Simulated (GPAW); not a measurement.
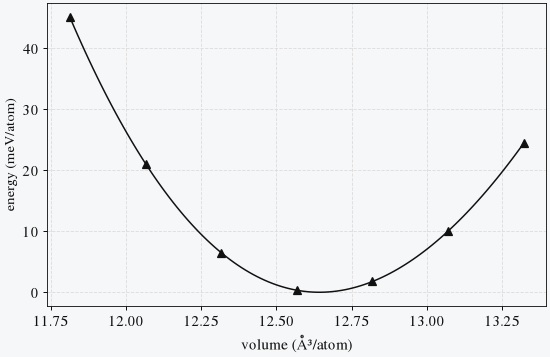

The figure shows the energy against volume for HfC, space group Fm-3m (No. 225).

Cell as given: a = 3.288 Å, b = 3.288 Å, c = 3.288 Å, α = 60.00°, β = 60.00°, γ = 60.00°; 2 atoms.

Computed with GPAW 26.7.0: PAW DFT in plane waves, on a grid or in atomic orbitals, no spin polarisation; energies at scaled volumes of the given cell, shape and fractions fixed, counted from the fit's minimum, third-order Birch-Murnaghan fit. Level: PBE.

| setting | value |
| --- | --- |
| k mesh | 8×8×8 |
| occupations | Fermi–Dirac |
| smearing width | 0.05 eV |
| potentials | GPAW PAW data sets (gpaw data 1.2.1) |
| program settings | basis fd |

### How stiff is the solid, and where is its volume at rest?

A third-order Birch–Murnaghan fit gives V0 = 12.64 Å³/atom, B0 = 236 GPa and B′ = 4.3.

Note: grid eggbox errors.

A run of the PBE equation of state behind this (2 atoms in its input) needed 2.3 min on one thread of AMD EPYC 7R43 (Zen 3). The host was shared with other jobs, which can slow a run.
